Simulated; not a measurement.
# Which transitions make the dielectric constant of BaTiO₃?

BaTiO₃ (space group P4mm, No. 99), with a = 4.000 Å and c = 4.018 Å. The run used PBEsol and spin–orbit coupling, for independent particles, on a mesh of 8 × 8 × 8 k-points with the bands interpolated in between, with Gaussian lines of 0.17 eV full width. The field points along the optic axis.

All transitions between bands add to the electrons' share of the dielectric constant, ε∞, each weighted by the inverse of its energy.

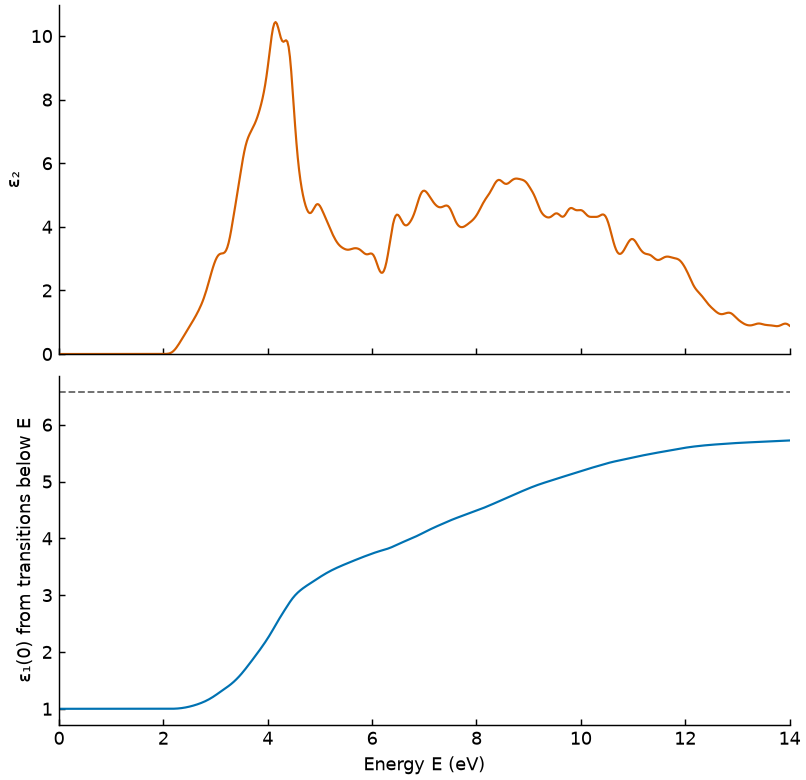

The lower curve adds up the transitions by ε₁(0) = 1 + (2/π) ∫ ε₂(E)/E dE, from zero to the energy on the axis. The dashed line marks where the run's own curve of ε₁ starts, 6.58. Half of what exceeds 1 is reached at 6.2 eV; transitions above 8 eV add 2.09. The integral ends at 5.72; the missing 0.85 belongs to transitions beyond the plot. Weighted with E instead of 1/E, the same integral counts electrons: up to 14 eV it comes to 9.8 electrons for each BaTiO₃.

Local fields, left out here, as a rule lower ε∞. The attraction between electron and hole is left out; it would move strength to lower energies. PBEsol as a rule gives too small a gap, and with it too large a dielectric constant.

Unless a measurement is named, the values are calculated.

Run time: 1.8 min on 4 threads of Intel Xeon 6975P-C (Granite Rapids), shared host (SCF, optical response and bands, PBEsol, spin-orbit, BaTiO3, 5 atoms, k-mesh 6×6×6, cutoff 420 eV, dense mesh 8×8×8).
